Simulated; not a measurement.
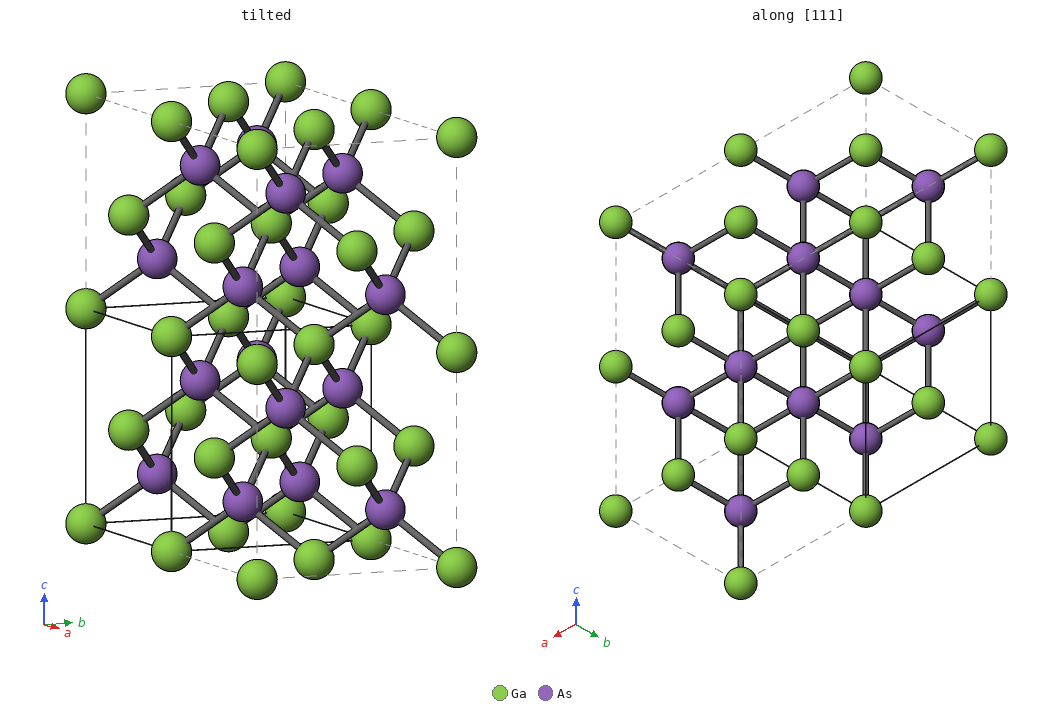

Drawn in the ball-and-stick manner and seen slightly off an axis and along [111]. A 2×1×2 array of cells is drawn; the conventional unit cell has the solid edges.

What structure is drawn here?

Formula: GaAs. The symmetry is that of F-43m (No. 216), on a face-centred cubic lattice. In terms of structure types, this is zinc blende (sphalerite type). Counting shared atoms by their share gives 4 Ga, 4 As, or 8 atoms. Ga bonds to four As in a tetrahedral arrangement. Each As atom has four Ga in a tetrahedral arrangement around it. The bonds build a three-dimensional framework.

Origin of the cell: a structure listed in the Materials Project. Earlier steps of the study may have refined or changed the cell and positions. The program was used for an electronic-structure calculation on it.

Time and hardware: the r2SCAN phonon run behind this took 24 s (wall time) on 8 threads of Intel Xeon Platinum 8488C (Sapphire Rapids), with a peak memory of 1.5 GiB. The host was shared, and the program was a development build.
